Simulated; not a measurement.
# GaN (F-43m): V_N-V_Ga, q = −2, part 2 of 2

How does the lattice of GaN (F-43m) respond to V_N-V_Ga at charge −2, and which states lie at the filling edge? The model is a cell of 54 host atoms with 1 N and 1 Ga taken out.

Plane-wave PAW DFT, r2SCAN; relaxation and single points of a defect supercell at fixed charge in a uniform background.

So far: Starting point; Relaxation, r2SCAN.

**2. Relaxation, r2SCAN (continued)**

Level of this step: plane-wave PAW DFT, r2SCAN; relaxation of all atoms of a defect supercell at fixed charge in a uniform background; PAW set soft_1.

Step by step:

| step | energy less that of the first step (eV) | largest force component (eV/Å) |
| --- | --- | --- |
| 1 | 0.0000 | 2.0011 |
| 2 | -1.8333 | 0.9548 |
| 3 | -2.3572 | 0.2068 |
| 4 | -2.3807 | 0.0647 |
| 5 | -2.3743 | 0.1489 |
| 6 | -2.3840 | 0.0254 |
| 7 | -2.3845 | 0.0232 |
| 8 | -2.3849 | 0.0110 |

Relaxation step 5 was tried and not accepted.

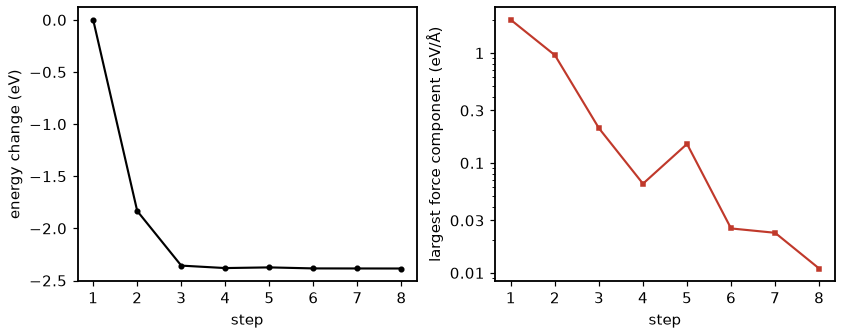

Energy and largest force along the relaxation.

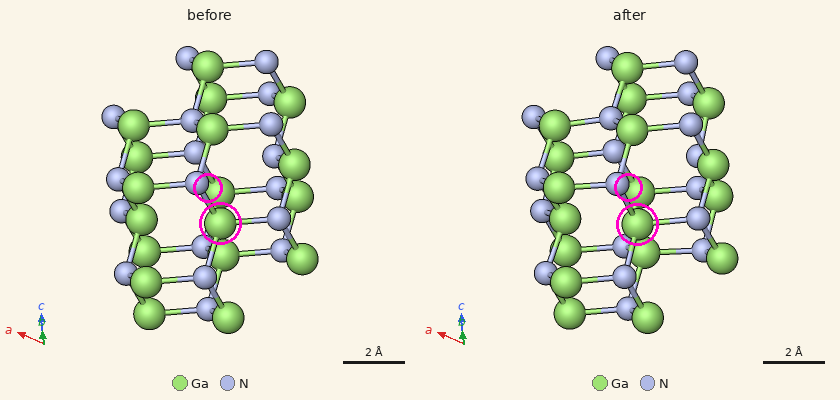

Before and after: the atoms that start within 5 Å of the centre. Ga31, which moves most, is ringed if it is among them. A ring with no atom in it marks the empty centre.

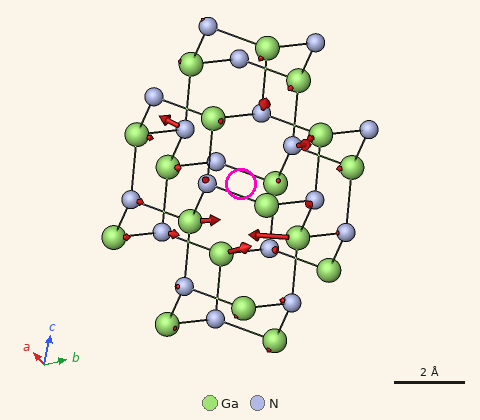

Displacements in the relaxation from the typed sites near the centre, exaggerated, the mean shift taken out; the longest in the cell stands for 0.29 Å. A ring marks the centre wherever it is empty.

The atoms that moved most (Å, from the sites as typed, ahead of the random displacement, the mean shift of all atoms taken out):

```
atom      dx      dy      dz  length
Ga31  -0.214   0.105  -0.159   0.286
Ga27   0.149  -0.008   0.110   0.186
 N24  -0.074   0.096  -0.094   0.153
Ga43   0.112  -0.073  -0.004   0.133
 N12   0.069  -0.079  -0.078   0.131
 N28   0.066   0.077   0.071   0.124
 N22   0.054  -0.034   0.046   0.079
 N32  -0.042  -0.018  -0.040   0.061
```

The largest force component ends at 0.0110 eV/Å, within the tolerance of 0.02 eV/Å. The energy fell by 2.38 eV, counted from the randomly displaced start.

Neighbours of the ideal centre at the end:

| atom | distance (Å) |
| --- | --- |
| Ga31 | 2.227 |
| Ga27 | 2.330 |
| Ga43 | 2.360 |
| N12 | 2.567 |
| N28 | 2.569 |
| N24 | 2.598 |
| N22 | 3.262 |
| Ga23 | 3.276 |
| Ga33 | 3.276 |
| N32 | 3.278 |
| Ga39 | 3.283 |
| Ga17 | 3.284 |
| N38 | 3.298 |
| N16 | 3.305 |
| Ga45 | 3.305 |
| Ga11 | 3.305 |

**3. Single point**

This run also reports how far each state near the gap is spread, and the spin density at the nuclei.

Contents of qm2_M2.point/input.yaml:

```yaml
crystal:
  checkpoint: "../qm2_M2.relax.run"
  host: checkpoint
total_charge: -2
basis:
  ecutwfc: 500
  xc_grid: 2
hamiltonian:
  xc: r2scan
  pseudopotentials: { kind: paw, paw: { folder: soft_1 } }
kpoints:
  mp_grid: { grid: [2, 2, 2], shift: [0.5, 0.5, 0.5] }
magnetization:
  spin_polarized: true
  initial_magnetization: 2
  spin_locking: { lock_magnetization: hard }
scf:
  occupations: { method: fermi_dirac, width: 0.01 }
  max_iter: 80
output:
  forces: true
  eigenvalues: true
  charged_corrections:
    epsilon: 6.0
    static_epsilon: 10.56
    defect_position: [0.375, 0.375, 0.541667]
  eigenstates: { localisation: true }
  populations: true
  efg: {}
checkpoint:
  read: "../qm2_M2.relax.run"
  write: "../qm2_M2.point.run"
  compress: false
  write_wavefunctions: false
  write_every: 100000
```

Run with:

```console
$ dft run input.yaml --threads 8 --pin off --max-ram 15073MiB --backend cpu --events-out ev --progress --plain --runs-dir out
```

Numbers of over 12 decimals in the logs are rounded to 6 here.

Log:

```text
[...]
crystal.checkpoint: the structure is that of <dir>, a `relax` run, at its step 8: its result, under r2scan at a charge of -2 e; 52 atoms read, 0 with a starting moment; crystal.structure_sha256 for this input is
[...]
Crystal: 52 atoms, lattice volume = 614.353 Å³
Basis set: ecut = 500 eV, 15593 PW (Γ), exchange–correlation on 144×144×144 points (8 copies of the dense FFT grid, shifted against one another)
Bands: 288, of which v1, the nominal top of the filled ones, is band 235 counted from 1 (234 counted from 0)
Symmetry: 1 space group operations
[...]
k-points: 4 of 8 (time reversal used)
[...]
Stability of the state it starts from, as read at its close in the collinear treatment: not read, because the mixer in use, unlike msr1, does not test its closes by its own steps (another_mixer); its run was given moments
Starting moments: Σ|m| = 2 μB on 52 of 52 sites; this step starts from the density that it was given
[...]
SCF iter   2: F=-108557.742324 eV  HF=-108557.742324 eV  |F-HF|=5.78e-9  |Δ(HF+E_count)|=   1.41e-9  Δρ=6.88e-7 (↑4.39e-7 ↓6.88e-7)  dr2=1.17e-8  dr2_τ=3.77e-11  dr2_m=1.77e-10  M=2.000 μB ∫|m|=2.279 μB  ethr=3.96e-12  ⟨swp⟩=1.0  Hψ=6334  notcnv=0
SCF 1 converged in 2 iterations: F = -108557.742324 eV  dr2 = 1.17e-8
[...]
this state was not tested for a lower state beside it, because the mixer in use, unlike msr1, does not test its closes by its own steps (another_mixer; see scf.mixing.algorithm and scf.lower_state_search)
SCF converged after 2 iterations
Magnetization: 2.0000 μB (236.0000 up, 234.0000 down)
Absolute magnetization: 2.2566 μB (∫|ρ↑−ρ↓|, with the PAW one-centre terms)
[...]
Per-site moments (μB) at R_I (Å): [(0.000471273, 0.802488), (0.0017787, 0.801982), (0.00439245, 0.801982), [... 49 left out ...]
Free energy (F): -108557.742324 eV
[...]
Internal energy: -108557.742262 eV  (E = F + TS)
E sigma→0 (E₀):  -108557.742293 eV
Entropy (-TS):   -0.000061 eV (-0.001 meV/atom)
Fermi energy:    10.661800 (↑ 11.811055, ↓ 9.691279) eV
[...]
--- Forces (eV/Å), atoms counted from 1 ---
  atom   1  Ga    -0.00133645    -0.00119899    -0.00478642
  atom   2  N     -0.00362894     0.00576552    -0.00123965
  [... 9 atoms left out ...]
  atom  12  N     -0.00004224    -0.00100033    -0.00291381
  [... 9 atoms left out ...]
  atom  22  N     -0.00026545    -0.00986920    -0.00067172
  atom  23  Ga    -0.00405625    -0.00087449    -0.00503463
  atom  24  N     -0.00096965     0.00168331    -0.00128185
  [... 2 atoms left out ...]
  atom  27  Ga    -0.00635050     0.00619851    -0.00023863
  atom  28  N     -0.00318164     0.00295011     0.00429317
  [... 2 atoms left out ...]
  atom  31  Ga     0.01001554     0.00956211     0.00430932
  atom  32  N     -0.00479795    -0.00396307     0.00122567
  atom  33  Ga    -0.00233402     0.00167274     0.00036859
  [... 9 atoms left out ...]
  atom  43  Ga     0.00070649    -0.00381680     0.00014911
  [... 9 atoms left out ...]
  max |Σ_I F_I| component: 3.47e-3 eV/Å
--- PAW observables at the nuclei: V_zz in 10²¹ V/m², potentials from the cell's mean, atoms counted from 1 ---
  [... 22 lines on atoms farther from the defect left out ...]
  atom  12  N  V_zz =    -0.785947   η = 0.6377   by run symmetry: allowed
            electrostatic potential = -517.857313 V   contact ρ = 1413.451547 e/Å³   contact ρ_s (e/Å³): all electrons +0.539270, valence +0.890361
  [... 18 lines on atoms farther from the defect left out ...]
  atom  22  N  V_zz =    +1.543704   η = 0.4220   by run symmetry: allowed
[...]
atom  23  Ga V_zz =    -4.415280   η = 0.2353   by run symmetry: allowed
[...]
atom  24  N  V_zz =    -0.692091   η = 0.5673   by run symmetry: allowed
[...]
atom  27  Ga V_zz =    +3.970677   η = 0.4080   by run symmetry: allowed
[...]
atom  28  N  V_zz =    -1.746582   η = 0.0579   by run symmetry: allowed
[...]
atom  31  Ga V_zz =    +1.771482   η = 0.7236   by run symmetry: allowed
[...]
atom  32  N  V_zz =    +1.624602   η = 0.5489   by run symmetry: allowed
[...]
atom  33  Ga V_zz =    -5.041377   η = 0.2761   by run symmetry: allowed
[...]
atom  43  Ga V_zz =    +2.388154   η = 0.4267   by run symmetry: allowed
[...]
--- Charged-cell corrections in eV (Makov–Payne, q = -2.000 e, ε = 6.000 of the electrons, 10.560 with the ions) ---
[...]
E_corr1          = +1.630788  (monopole, q²α_M/2εL)
  F Makov-Payne    = n/a  (the rows are of the electrons' constant alone; dft place-levels tells what screens the charge)
[...]
--- Band table (eV; the first three rows and the last of 8) ---
[...]
[... further k-points left out ...]
--- Löwdin populations: 52 sites ---
  site symbol       q [e]    m [muB]
     0     Ga     12.1905     0.0022
     1      N      5.8254     0.0023
  [... 9 atoms left out ...]
    11      N      5.7689     0.3474
  [... 9 atoms left out ...]
    21      N      5.8038     0.0026
    22     Ga     12.1983    -0.0133
    23      N      5.7668     0.3510
  [... 2 atoms left out ...]
    26     Ga     12.4672     0.1726
    27      N      5.7993     0.2501
  [... 2 atoms left out ...]
    30     Ga     12.4825     0.0966
    31      N      5.8080     0.0182
    32     Ga     12.2011    -0.0096
  [... 9 atoms left out ...]
    42     Ga     12.4903     0.2704
  [... 9 atoms left out ...]
  spilling = 0.001843 (of n_electrons = 470.000000)
```

Wall time 54 s (8 threads of Arm Neoverse V2, shared host); peak memory 7.7 GiB.

States next to the filling edge at the first k-point, on the run's own zero (eigenstates.tsv). The participation number counts the atoms that a state is spread over, of 52; bands count from 0.

```
spin  band  energy (eV)  occupation  participation  largest share on  share
down   228        8.339        1.00           26.7               N28   0.08
down   229        8.357        1.00           23.4               N28   0.11
down   230        8.588        1.00           27.3               N24   0.09
down   231        8.668        1.00           27.7               N28   0.07
down   232        8.877        1.00           29.1               N28   0.06
down   233        9.619        1.00            3.9               N28   0.48
down   234        9.830        0.00            4.1               N24   0.35
down   235       11.823        0.00           40.3              Ga27   0.07
down   236       12.514        0.00           18.5              Ga27   0.14
down   237       12.822        0.00           12.1              Ga31   0.17
down   238       13.530        0.00           46.8              Ga37   0.04
  up   230        8.398        1.00           32.7               N10   0.05
  up   231        8.565        1.00           25.8               N12   0.07
  up   232        8.737        1.00           25.7               N28   0.13
  up   233        8.930        1.00            7.9               N12   0.27
  up   234        8.969        1.00            6.5               N28   0.35
  up   235       11.463        1.00           13.9              Ga27   0.16
  up   236       12.062        0.00           38.3              Ga43   0.08
  up   237       12.621        0.00           13.4              Ga31   0.17
  up   238       13.437        0.00           44.3              Ga43   0.05
  up   239       13.574        0.00           46.9              Ga35   0.03
  up   240       13.606        0.00           45.6              Ga15   0.03
```

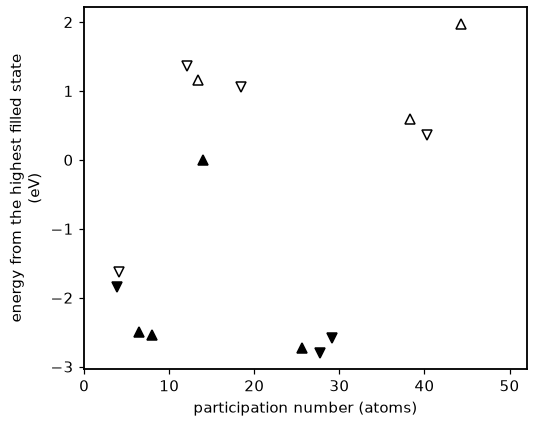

States next to the filling edge at the first k-point: energy against spread. Filled marks are occupied, open marks empty; triangles up and down are the spins.

Under r2SCAN at the first k-point of a 2×2×2 shifted mesh, the highest filled state is spin up, spread over 14 of 52 atoms, and the lowest empty one, 1.63 eV below it, is spin down, spread over 4 of 52 atoms.

Valence electrons by atom (Löwdin), nearest atoms first, with the excess over far atoms of the same element, which can also hold differences between inequivalent host sites (the log counts sites from 0):

```csv
atom,distance from the centre (Å),electrons,excess
Ga31,2.23,12.483,0.289
Ga27,2.33,12.467,0.273
Ga43,2.36,12.490,0.296
N12,2.57,5.769,-0.054
N28,2.57,5.799,-0.024
N24,2.60,5.767,-0.057
N22,3.26,5.804,-0.020
Ga23,3.28,12.198,0.004
```

The largest moments in the atoms' spheres: N24 0.25, N12 0.25, N28 0.18, Ga43 0.06, N44 0.06, N10 0.06 μB.

Isotropic hyperfine couplings from the contact spin densities (Fermi contact term with core polarisation, no dipolar part), the largest:

| atom | isotope | distance from the centre (Å) | contact spin density (e/Å³) | A (MHz) |
| --- | --- | --- | --- | --- |
| Ga43 | 69Ga | 2.36 | 12.8 | 1021.0 |
| Ga27 | 69Ga | 2.33 | 8.04 | 640.5 |
| Ga9 | 69Ga | 5.12 | 1.04 | 83.2 |
| Ga3 | 69Ga | 5.11 | 0.872 | 69.5 |
| Ga39 | 69Ga | 3.28 | -0.526 | -41.9 |
| Ga17 | 69Ga | 3.28 | -0.496 | -39.5 |
| Ga11 | 69Ga | 3.31 | -0.421 | -33.5 |
| Ga21 | 69Ga | 5.11 | 0.395 | 31.5 |
| Ga23 | 69Ga | 3.28 | -0.393 | -31.3 |
| Ga45 | 69Ga | 3.31 | -0.346 | -27.6 |

From the caveats of place-levels on the r2SCAN run of this state at a 2×2×2 shifted mesh, each cut to its opening words:

- charge −2 (2 μB): it parts from the run at its places by a charge that spreads by about 1.9 Å along one vector (1.3 Å or more is wide), by its potential at epsilon 6, taken for [...]
- charge −2 (2 μB): its displacements don't fall off away from the defect: farther atoms stand 0.024 Å off the host's places
- charge −2 (2 μB): its moments are held at its close (magnetization.spin_locking), by a field of 0.900 eV a Bohr magneton, and its energy and levels are of the state that this [...]
- charge −2 (2 μB): flagged: stability check not made

**4. What came out**

```json
{
 "charge": "−2",
 "total moment": "2.00 μB, locked in the input",
 "energy over the lowest state of this charge, uncorrected": "1.89 eV",
 "energy gained in the first finished relaxation of this state as set up": "2.38 eV, from the randomly displaced start",
 "largest displacement from the ideal sites": "0.29 Å",
 "atoms nearest to the centre": "Ga 2.23, Ga 2.33, Ga 2.36, N 2.57, N 2.57, N 2.60 Å",
 "correction by place-levels, image charge and alignment (r2SCAN)": "2.04 eV",
 "highest filled state at the first k-point": "spin up, spread over 14 of 52 atoms",
 "lowest empty state at the first k-point": "1.63 eV below it, spin down, spread over 4 of 52 atoms",
 "largest moment in an atom's sphere": "0.25 μB on N24; 1 other comes within a tenth of that",
 "largest contact hyperfine coupling": "1021 MHz (69Ga, Ga43)"
}
```

**Reading.** At charge −2 the cell relaxes by 2.38 eV from its start (a figure that depends in part on that start) in its first finished relaxation; after the last one (r2SCAN) atoms stand up to 0.29 Å from the ideal sites; at the first k-point the highest filled state is spread over 14 of 52 atoms and the lowest empty one lies 1.63 eV below it. place-levels (r2SCAN) holds charge −2 at 0 μB (lowest) and 2 μB (1.87 eV over the lowest), and puts (−1/−2) at 1.60 eV above the valence top, with a gap of 2.17 eV. Another run of this charge, with another spin or start, lies 1.89 eV lower under r2SCAN at a 2×2×2 shifted mesh, so this is not the ground state. The energy fell by 2.385 eV from the randomly displaced start; against the sites as typed, Ga31 ends farthest off, by 0.29 Å, once the mean shift is taken out. Keep in mind: r2SCAN makes the gap too small and tends to spread out bound carriers.

[Logs are printed without paths, hosts, clocks, repeated set-up lines and the standing remarks that a program may print on its own settings, such as how far it seeks lower states.]

[Hosts, paths, dates, database ids (printed as entryN), source tags and the programs' standing remarks are cut or masked in the printed files.]

[A defect's name tells the site on which it was built; relaxed atoms can leave that site.]

[For some hosts the program warned that the k-mesh of the response run may be too coarse for force constants and the static dielectric constant; such warnings are not shown here.]
